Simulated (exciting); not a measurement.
# Core excitons at the Cl K edge of RbCl

How far do the exchange and direct terms reshape the Cl K edge of RbCl?

Program: exciting sodium. Level of theory: X-ray absorption, core-level Bethe-Salpeter equation, exchange and statically screened direct term, Tamm-Dancoff, all-electron LAPW+lo LDA. Results are calculated unless marked as measured.

## (1) The structure

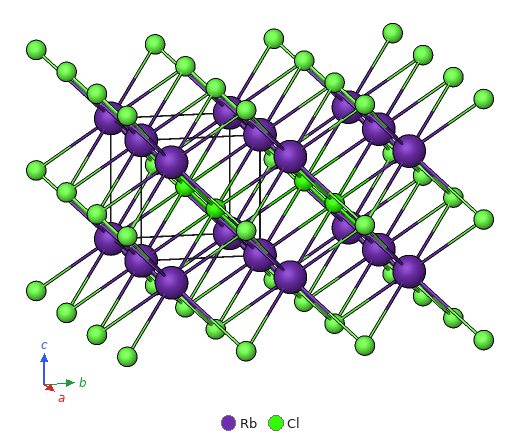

The cell as given, slightly off an axis (rubidium purple, chlorine green). 2×2×1 cells are drawn. Some periodic images of atoms are drawn too.

As a file:

```
Rb Cl
1.0
     3.74000    0.00000    0.00000
     0.00000    3.74000    0.00000
     0.00000    0.00000    3.74000
Rb Cl
1 1
Cartesian
  0.0000 0.0000 0.0000
  1.8700 1.8700 1.8700
```

Differences between curves are given as r.m.s. difference over r.m.s. height.

## (2) Ground state

The species files are the program's own, with muffin-tin radii set in the input.

input.xml reads:

```
<input>
  <title>RbCl</title>
  <structure speciespath="." autormt="false" epslat="1.0e-5">
    <crystal>
      <basevect>7.0675757048 0.0000000000 0.0000000000</basevect>
      <basevect>0.0000000000 7.0675757048 0.0000000000</basevect>
      <basevect>0.0000000000 0.0000000000 7.0675757048</basevect>
    </crystal>
    <species speciesfile="Rb.xml" rmt="2.464">
      <atom coord="0.0000000000 0.0000000000 0.0000000000"/>
    </species>
    <species speciesfile="Cl.xml" rmt="2.300">
      <atom coord="0.5000000000 0.5000000000 0.5000000000"/>
    </species>
  </structure>
  <groundstate do="fromscratch" xctype="LDA_PW" ngridk="4 4 4" rgkmax="7" gmaxvr="14" nempty="8" swidth="0.001" maxscl="100" epsengy="1e-5"/>
</input>
```

Run with:

```sh
$ OMP_NUM_THREADS=1 mpirun -n 2 exciting
```

The log of the run:

```text
EXCITING SODIUM started
********************************************************************************
* Ground-state run starting from atomic densities                              *
********************************************************************************
+ Starting initialization                                                      +
 Lattice vectors (cartesian) :
      7.0675757048      0.0000000000      0.0000000000
      0.0000000000      7.0675757048      0.0000000000
      0.0000000000      0.0000000000      7.0675757048
 Reciprocal lattice vectors (cartesian) :
      0.8890156356      0.0000000000      0.0000000000
      0.0000000000      0.8890156356      0.0000000000
      0.0000000000      0.0000000000      0.8890156356
 Unit cell volume                           :     353.0298331819
 Brillouin zone volume                      :       0.7026324410
 Species :    1 (Rb)
     parameters loaded from                 :    Rb.xml
     name                                   :    rubidium
     nuclear charge                         :     -37.00000000
     electronic charge                      :      37.00000000
     atomic mass                            :  155798.26850000
     muffin-tin radius                      :       2.46400000
     # of radial points in muffin-tin       :     400
     atomic positions (lattice) :
       1 :   0.00000000  0.00000000  0.00000000
 Species :    2 (Cl)
     parameters loaded from                 :    Cl.xml
     name                                   :    chlorine
     nuclear charge                         :     -17.00000000
     electronic charge                      :      17.00000000
     atomic mass                            :   64626.31859000
     muffin-tin radius                      :       2.30000000
     # of radial points in muffin-tin       :     300
     atomic positions (lattice) :
       1 :   0.50000000  0.50000000  0.50000000
 Total number of atoms per unit cell        :       2
 Spin treatment                             :    spin-unpolarised
 Number of Bravais lattice symmetries       :      48
 Number of crystal symmetries               :      48
 k-point grid                               :       4    4    4
 Total number of k-points                   :      10
 k-point set is reduced with crystal symmetries
 R^MT_min * |G+k|_max (rgkmax)              :       7.00000000
 Species with R^MT_min                      :       2 (Cl)
 Maximum |G+k| for APW functions            :       3.04347826
 Maximum |G| for potential and density      :      14.00000000
 G-vector grid sizes                        :      32    32    32
 Total number of G-vectors                  :   16279
 Maximum angular momentum used for
     APW functions                          :       8
     computing H and O matrix elements      :       8
     potential and density                  :       8
     inner part of muffin-tin               :       2
 Total nuclear charge                       :     -54.00000000
 Total electronic charge                    :      54.00000000
 Total core charge                          :      38.00000000
 Total valence charge                       :      16.00000000
 Number of empty states                     :       8
 Total number of valence states             :      17
 Maximum Hamiltonian size                   :     187
 Maximum number of plane-waves              :     175
 Total number of local-orbitals             :      12
 Exchange-correlation type                  :       3
     Perdew-Wang, Phys. Rev. B 45, 13244 (1992)
 Smearing scheme                            :    Gaussian
 Smearing width                             :       0.00100000
 Using multisecant Broyden potential mixing
+ Ending initialization                                                        +
********************************************************************************
* Groundstate module started                                                   *
********************************************************************************
 Output level for this task is set to normal
+ Self-consistent loop started                                                 +
 Density and potential initialised from atomic data
+ SCF iteration number :    1                                                  +
 Total energy                               :     -3437.63987150
 _______________________________________________________________
 Fermi energy                               :         0.11843265
 Kinetic energy                             :      3524.64453340
 Coulomb energy                             :     -6838.02043100
 Exchange energy                            :      -119.54378183
 Correlation energy                         :        -4.72019208
 DOS at Fermi energy (states/Ha/cell)       :         0.00000000
 Electron charges :
     core                                   :        38.00000000
     core leakage                           :         0.00020773
     valence                                :        16.00000000
     interstitial                           :         2.75833259
     charge in muffin-tin spheres :
                  atom     1    Rb          :        35.12686087
                  atom     2    Cl          :        16.11480654
     total charge in muffin-tins            :        51.24166741
     total charge                           :        54.00000000
 Estimated fundamental gap                  :         0.23122436
        valence-band maximum at    1      0.0000  0.0000  0.0000
     conduction-band minimum at    1      0.0000  0.0000  0.0000
[... further iterations ...]
| Convergence targets achieved. Performing final SCF iteration                 +
 Total energy                               :     -3438.28161244
 _______________________________________________________________
 Fermi energy                               :         0.14060423
 Kinetic energy                             :      3523.82971403
 Coulomb energy                             :     -6837.89660385
 Exchange energy                            :      -119.49712263
 Correlation energy                         :        -4.71759999
 DOS at Fermi energy (states/Ha/cell)       :         0.00000000
 Electron charges :
     core                                   :        38.00000000
     core leakage                           :         0.00020474
     valence                                :        16.00000000
     interstitial                           :         2.87546447
     charge in muffin-tin spheres :
                  atom     1    Rb          :        35.19453110
                  atom     2    Cl          :        15.93000443
     total charge in muffin-tins            :        51.12453553
     total charge                           :        54.00000000
 Estimated fundamental gap                  :         0.19641306
        valence-band maximum at    6      0.5000  0.5000  0.0000
     conduction-band minimum at    1      0.0000  0.0000  0.0000
+ Self-consistent loop stopped                                                 +
 STATE.OUT is written
********************************************************************************
* Groundstate module stopped                                                   *
********************************************************************************
 Total time spent (seconds)                 :         9.39
- CAUTION! Warnings have been written in file WARNING.OUT !                    -
| EXCITING SODIUM stopped                                                      =
```

It took 10 s on 2 MPI ranks of Arm Neoverse V2, shared host.

The warnings file holds hints only, no warning.

The mesh shows a gap of 5.34 eV. Core levels (Dirac, from the valence top):

| atom | level | energy (eV) |
| --- | --- | --- |
| Cl | 1s1/2 | -2732.3 |
| Cl | 2s1/2 | -242.5 |
| Cl | 2p1/2 | -183.5 |
| Cl | 2p3/2 | -181.8 |

## (3) A richer basis for the empty states

Each species file gets more local orbitals, built from u and its energy derivative at 0.15 Ha and u at 0.9 Ha.

input.xml is that of step 2.

SPECIES.xml, added lines reads:

```
<lo l="L">  <!-- L = 0, 1, 2 -->
  <wf matchingOrder="0" trialEnergy="0.1500" searchE="false"/>
  <wf matchingOrder="1" trialEnergy="0.1500" searchE="false"/>
  <wf matchingOrder="0" trialEnergy="0.9000" searchE="false"/>
</lo>
```

Run with:

```sh
$ OMP_NUM_THREADS=1 mpirun -n 2 exciting
```

The log of the run:

```text
EXCITING SODIUM started
********************************************************************************
* Ground-state run starting from atomic densities                              *
********************************************************************************
+ Starting initialization                                                      +
[... lattice and species ...]
 Spin treatment                             :    spin-unpolarised
 Number of Bravais lattice symmetries       :      48
[...]
+ Self-consistent loop stopped                                                 +
 STATE.OUT is written
********************************************************************************
* Groundstate module stopped                                                   *
********************************************************************************
 Total time spent (seconds)                 :        10.40
- CAUTION! Warnings have been written in file WARNING.OUT !                    -
| EXCITING SODIUM stopped                                                      =
[key lines of the parts left out:]
Total energy                               :     -3438.28183161
Fermi energy                               :         0.14037715
```

Wall time 12 s (2 MPI ranks).

Against the first ground state the total energy moves by -3 meV an atom and the gap by -0.04 eV.

[end of part 1 of 2]

[Banner, clock and machine lines of the logs are left out without a mark of their own.]

[Logs are printed without paths, hosts, clocks, repeated set-up lines and the standing remarks that a program may print on its own settings, such as how far it seeks lower states.]

[Hosts, paths, dates, database ids (printed as entryN), source tags and the programs' standing remarks are cut or masked in the printed files.]
